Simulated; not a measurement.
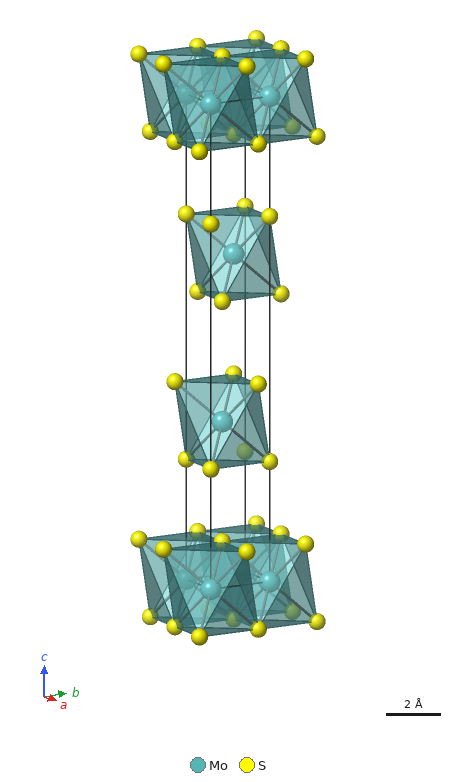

*The input geometry (polyhedral view of the cell 3 times as large as that of the calculation, set on its symmetry axes, seen slightly off an axis; polyhedra are completed across the faces of the cell). An atom can appear more than once, as a periodic image.*

# Single-point calculation of MoS$_{2}$

System: MoS$_{2}$ (R-3m, 3 atoms in the cell).
Method: DFT, r2SCAN, plane waves, PAW, no spin polarisation.

The structure derives from an entry of the Crystallography Open Database. The geometry comes from this level: r2scan-rvv10. It belongs to a series of runs on one base structure; here: kpoints.mp_grid.grid = [4, 4, 4]. Figures and captions count atoms from 1; the log counts them from 0 in places.

### The program's output
```
basis.fft_grid_basis auto: the FFT boxes are laid along the combinations [[1, 0, -1], [0, 1, -1], [0, 0, 1]] of the cell's own vectors, 3.193, 3.193 and 6.350 Å long. The dense box has 24×24×48 points. Along the cell's own vectors, as sized, it would have 48×48×48, 4.00 times as many. Of the 12 symmetry operations that the crystal satisfies within crystal.symmetry.tolerance (time reversal apart; of a slab, those that keep its plane) the dense box along the cell's own vectors carries 12, and the one as laid loses 8 of those. basis.fft_grid_basis: typed keeps the cell's own vectors: state it where this run's energies or levels are differenced outside the engine with another run's, or held beside a run that keeps those vectors.
scf.n_extra_bands = 4 over 13 filled bands (N_el = 26.0): the run solves 17 bands
Engine: dft, aarch64-unknown-linux-gnu
Pseudopotentials: kind: paw
Pseudopotential: Mo, paw, valence charge 14, recommended cutoff 500 eV (meta_gga), Mo.paw
Pseudopotential: S, paw, valence charge 6, recommended cutoff 500 eV (meta_gga), S.paw
Functional definition: r2SCAN
  parameter k0 = 0.174
  parameter k1 = 0.065
  parameter a1 = 4.9479
  exchange = r2scan_x(k0 = k0, k1 = k1, a1 = a1)
  correlation = r2scan_c
Crystal: 3 atoms, lattice volume = 53.658 Å³
Basis set: ecut = 500 eV, 1367 PW (Γ), FFT grids on a1−a3, a2−a3, a3, exchange–correlation on 96×96×192 points (64 copies of the dense FFT grid, shifted against one another)
Bands: 17, of which v1, the nominal top of the filled ones, is band 13 counted from 1 (12 counted from 0)
Symmetry: 12 space group operations
Space group: R-3m (ITA 166), of the structure as read, at distance tolerance 3.8e-5 Å
k-points: 13 of 64
Non-local potential: Mo, projectors of the file, l = 0: 3, l = 1: 2, l = 2: 2, l = 3: 1
Non-local potential: S, projectors of the file, l = 0: 2, l = 1: 2, l = 2: 2
PAW form: soft (Blöchl's): semilocal exchange-correlation on the pseudo side does not see the compensation charge
PAW frozen core: Mo, regenerated for the run's functional (the file was generated under x = pbe(κ = 0.804, μ = 0.2195149727645171), c = pbe(β = 0.06672455060314922))
PAW frozen core: S, regenerated for the run's functional (the file was generated under x = pbe(κ = 0.804, μ = 0.2195149727645171), c = pbe(β = 0.06672455060314922))
PAW one-centre angular grid: Mo, 590 points (default); XC on 160 Gauss nodes
PAW one-centre angular grid: S, 302 points (default); XC on 160 Gauss nodes
Initial density: superposition of atomic densities (neutral atoms: chi_scale 0, normalization atom), corrected by the library's trained network
Initial wavefunctions: pseudopotential atomic-orbital guess
Functional: x = r2scan, c = r2scan; τ floored in thin density (d = 2e-4 eV/Å³)
SCF iter   1: F=—  HF=-6781.140464 eV  |F-HF|=—  |Δ(HF+E_count)|=         —  Δρ=1.35e-2  dr2=2.31e-1  dr2_τ=5.30e-2  ethr=1.77e-3  ⟨swp⟩=6.1  Hψ=1218  notcnv=0
preconditioner: auto → none  [insulator: Δε(μ)=0.082 eV  Ē_g=8.418 eV  σ=0.020 eV  W_gap=0.62  n_scr=16 (ndim 8)  ℏωp=21.5 eV  f_vac=0.010  D(μ)=4.61/eV (n_scr^D=48)  ε∞_Penn≈7.5]
SCF iter   2: F=—  HF=-6781.322332 eV  |F-HF|=—  |Δ(HF+E_count)|=   1.82e-1  Δρ=3.29e-2  dr2=1.78e0  dr2_τ=9.85e-2  ethr=8.88e-4  ⟨swp⟩=3.7  Hψ=555  notcnv=0  recentre
SCF iter   3: F=—  HF=-6781.142961 eV  |F-HF|=—  |Δ(HF+E_count)|=   1.79e-1  Δρ=6.26e-3  dr2=2.97e-2  dr2_τ=6.86e-4  ethr=8.88e-4  ⟨swp⟩=3.1  Hψ=408  notcnv=0
SCF iter   4: F=—  HF=-6781.141058 eV  |F-HF|=—  |Δ(HF+E_count)|=   1.90e-3  Δρ=1.48e-3  dr2=1.58e-3  dr2_τ=1.92e-4  ethr=1.14e-4  ⟨swp⟩=2.8  Hψ=459  notcnv=0
SCF iter   5: F=—  HF=-6781.141021 eV  |F-HF|=—  |Δ(HF+E_count)|=   3.72e-5  Δρ=7.13e-4  dr2=4.74e-4  dr2_τ=1.36e-5  ethr=6.07e-6  ⟨swp⟩=1.5  Hψ=260  notcnv=0
SCF iter   6: F=—  HF=-6781.140974 eV  |F-HF|=—  |Δ(HF+E_count)|=   4.66e-5  Δρ=1.16e-4  dr2=3.20e-6  dr2_τ=3.09e-7  ethr=1.82e-6  ⟨swp⟩=2.8  Hψ=326  notcnv=0
SCF iter   7: F=—  HF=-6781.140978 eV  |F-HF|=—  |Δ(HF+E_count)|=   3.19e-6  Δρ=2.36e-5  dr2=1.28e-7  dr2_τ=2.34e-8  ethr=1.23e-8  ⟨swp⟩=2.0  Hψ=347  notcnv=0
SCF iter   8: F=-6781.140978 eV  HF=-6781.140978 eV  |F-HF|=2.80e-9  |Δ(HF+E_count)|=   2.79e-7  Δρ=7.26e-6  dr2=2.50e-8  dr2_τ=1.38e-9  ethr=3.85e-10  ⟨swp⟩=5.9  Hψ=1016  notcnv=0
SCF 1 converged in 8 iterations: F = -6781.140978 eV  dr2 = 2.50e-8
  greatest PAW one-centre occupation: 0.996 electrons in one spin orbital (limit 2), on the Mo atom at site 0 (counted from 0), in its partial waves of l = 0
SCF converged after 8 iterations
Free energy (F): -6781.140978 eV
Harris-Foulkes:  -6781.140978 eV  (|F-HF|=2.80e-9)
Internal energy: -6781.134576 eV  (E = F + TS)
E sigma→0 (E₀):  -6781.137777 eV
Entropy (-TS):   -0.006402 eV (-2.134 meV/atom)
Fermi energy:    10.943784 eV
--- Per-component energies (eV) ---
  E_band       = -174.803552
  E_kinetic    = 654.393194
  E_local      = -1896.387865  (includes V_loc(G=0)·N_el)
  E_nonlocal   = 198.798811
  E_hartree    = 721.066952
  E_xc         = -362.117157
  E_vxc        = -445.234796  (∫ρ·V_xc dr)
  E_paw        = -4435.879749  (= ΣΔE_a)
  E_vpaw       = -154.194150  (= ΣTr[D̂ρ^β])
  E_aug_tail   = 0.000008  (compensation charges beyond the density's cutoff)
  E_vtau       = 25.692881  (kinetic-family band-sum trace: ∫τ·v_τ [+ j·A + Jᵃ·Aᵃ] dr)
  E_ewald      = -1660.568033
  E_core_change = -0.440737  (= ΣΔE_core)
  E_smearing   = -0.006402  (= −TS)
  E_closure    = 0.000000  (closes the sum)
  Σ components = -6781.140978   (vs F -6781.140978, Δ=0.00e0)
--- Forces (eV/Å), atoms counted from 1 ---
  atom   1  Mo    -0.00000000     0.00000000    -0.00000000
  atom   2  S      0.00000000    -0.00000000    -0.24163075
  atom   3  S     -0.00000000     0.00000000     0.24163075
  max |Σ_I F_I| component: 5.55e-17 eV/Å
--- Stress (GPa, compression-positive) ---
        3.299672       0.000000       0.000000
        0.000000       3.299672      -0.000000
       -0.000000      -0.000000      -0.648241
  P = ⅓ Tr σ = 1.9837 GPa (19.837 kbar)
--- Band table (eV; the first three rows and the last of 13) ---
  k-point 0: bands = ["-52.8415", "-26.1519", "-26.0690", "-26.0690", "-4.7304", "-3.0723", "3.7541", "6.8352", "6.8352", "9.2494", "9.7082", "10.0057", "10.0057", "10.7415", "10.7415", "14.3274", "14.3274"]
  k-point 1: bands = ["-52.8220", "-26.2606", "-26.1130", "-26.1123", "-3.8167", "-2.8785", "4.7425", "5.8526", "6.6250", "7.0125", "8.8239", "8.9349", "9.4300", "11.6588", "11.8880", "14.0750", "14.1367"]
  k-point 2: bands = ["-52.8025", "-26.4468", "-26.1567", "-26.0725", "-3.0509", "-2.1226", "3.8936", "5.5356", "5.5593", "6.6216", "8.0123", "9.0551", "9.3751", "12.0836", "12.9999", "14.3086", "15.1665"]
  k-point 12: bands = ["-52.8415", "-26.1520", "-26.0690", "-26.0690", "-4.3967", "-3.5886", "4.9505", "6.8500", "6.8607", "6.8607", "10.0200", "10.0200", "10.6005", "10.6005", "10.9242", "14.4800", "14.4800"]
```

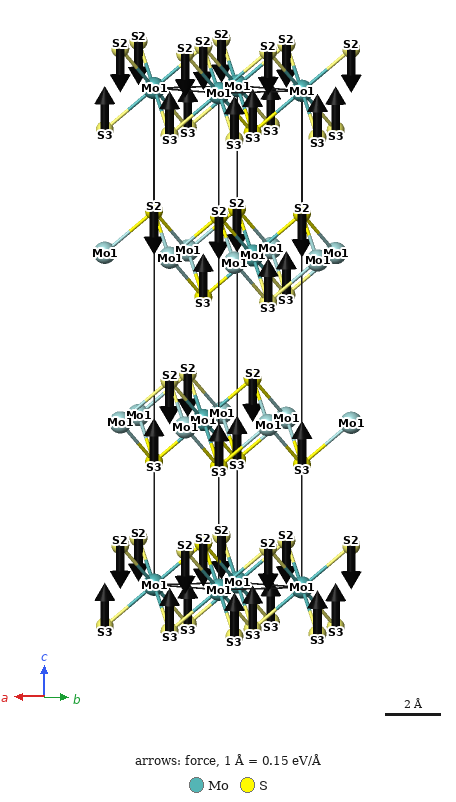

*Forces on the atoms as black arrows (ball-and-stick view of the cell 3 times as large as that of the calculation, set on its symmetry axes, seen at an oblique angle; neighbours outside the cell are drawn fainter; atoms are numbered from 1 in the order of the input).*

The largest act on S2, S3 (0.24 eV/Å). 

The run was set up as follows.

### Input
```yaml
crystal:
  lattice:
    - [1.5965478212, 0.9217673143, 6.0769183289]
    - [-1.5965478212, 0.9217673143, 6.0769183289]
    - [0.0, -1.8435346286, 6.0769183289]
  atoms:
    - { symbol: Mo, position: [0.0, 0.0, 0.0] }
    - { symbol: S, position: [0.7525775323, 0.7525775323, 0.7525775323] }
    - { symbol: S, position: [0.2474224677, 0.2474224677, 0.2474224677] }
kpoints:
  mp_grid: { grid: [4, 4, 4] }
hamiltonian:
  xc: r2scan
scf:
  occupations: { method: fermi_dirac, width: 0.02 }
  n_extra_bands: 4
output:
  forces: true
  stress: true
  eigenvalues: true
```

Launched with:
```bash
dft run input.yaml --threads 4 --pin off --max-ram 3686MiB --backend cpu --events-out ev --progress --plain --runs-dir out
```

### Summary

```csv
quantity,value
outcome,converged
space group (tolerance 0.01 Å),R-3m (166)
electrons treated,26
free energy,−6781.1410 eV
Fermi energy,10.944 eV
band gap,none (metallic)
pressure,1.98 GPa
largest force (length of the vector),0.242 eV/Å
hardware,"4 threads of Arm Neoverse V1, 112 GiB of memory available, shared host"
wall time,1.2 s (CPU time 3.8 s)
peak memory,0.42 GiB
```

### Remarks

Settings chosen away from the usual ones: kpoints.mp_grid.grid = [4, 4, 4]. The k-point mesh is coarse for a cell of this size, so the results may not be converged.
